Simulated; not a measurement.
# Li_i in LiMgVO₄: formation energy and charge states

A Li interstitial, placed in a void with 5 neighbours (Li_i) in LiMgVO₄ (Cmcm), in a supercell of 56 atoms. The total energies were computed with r²SCAN, at geometries from PBEsol. Formation energies are given with chemical potentials of the pure elements. For Li this is the Li-rich limit, where the defect costs the least; other conditions shift all charge states alike. The solid line is the lowest formation energy, dotted lines continue each charge state, and the slope is the charge.

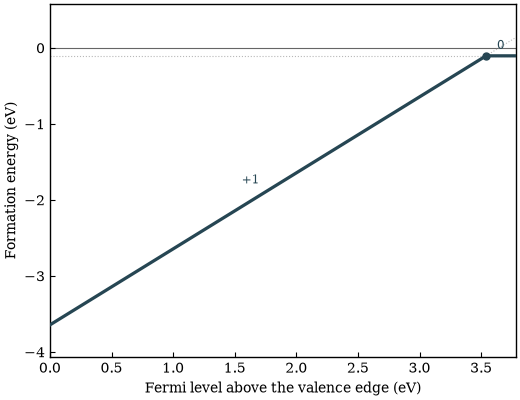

As the Fermi level rises through the gap, the lowest state goes +1 → 0. The transition level is ε(+1/0) = 3.54 eV above the valence edge. The formation energy is negative throughout the gap, which means that the host isn't stable against this defect under these conditions.

```
charge state  formation energy at the valence edge (eV)  at the conduction edge (eV)
          +1                                      −3.64                         0.14
           0                                      −0.10                        −0.10
```

Charge states from +1 to −1 were run. In charge state −1 carriers would sit in a band of the host, so it is left out. Only this site was run; in some charge states another one may be lower. Charged states carry corrections for the periodic images and the potential's zero, of up to 0.29 eV. The gap is 3.78 eV in r²SCAN, as a rule still less than the measured one. Whether LiMgVO₄ takes this structure at room conditions isn't tested here.

Measured cost of this study's runs, whether or not they are used above, all on 4 threads of Arm Neoverse V2, shared host:

| run | level | formula | atoms | charge | k-mesh | cutoff | wall time |
| --- | --- | --- | --- | --- | --- | --- | --- |
| SCF | r2SCAN | Li9Mg8V8O32 | 57 | -1 | 1×1×1 | 500 eV | 28 s |
| SCF and fields at the nuclei | r2SCAN, spin-polarised | Li9Mg8V8O32 | 57 | 0 | 1×1×1 | 500 eV | 4.7 min |
| SCF | r2SCAN | Li9Mg8V8O32 | 57 | +1 | 1×1×1 | 500 eV | 22 s |
| SCF and fields at the nuclei | r2SCAN, spin-polarised | Li9Mg8V8O32 | 57 | -1 | 1×1×1 | 500 eV | 2.2 min |
| SCF | r2SCAN | LiMgVO4 | 56 | 0 | 1×1×1 | 500 eV | 14 s |
| SCF and bands | r2SCAN | LiMgVO4 | 14 | 0 | 6×6×5 | 500 eV | 32 s |
| place-levels (post-processing) | r2SCAN | Li9Mg8V8O32 | 57 | 0 | – | – | 0.23 s |

Each time is that of one step. Some steps read the files of earlier runs, which need not all be listed here.
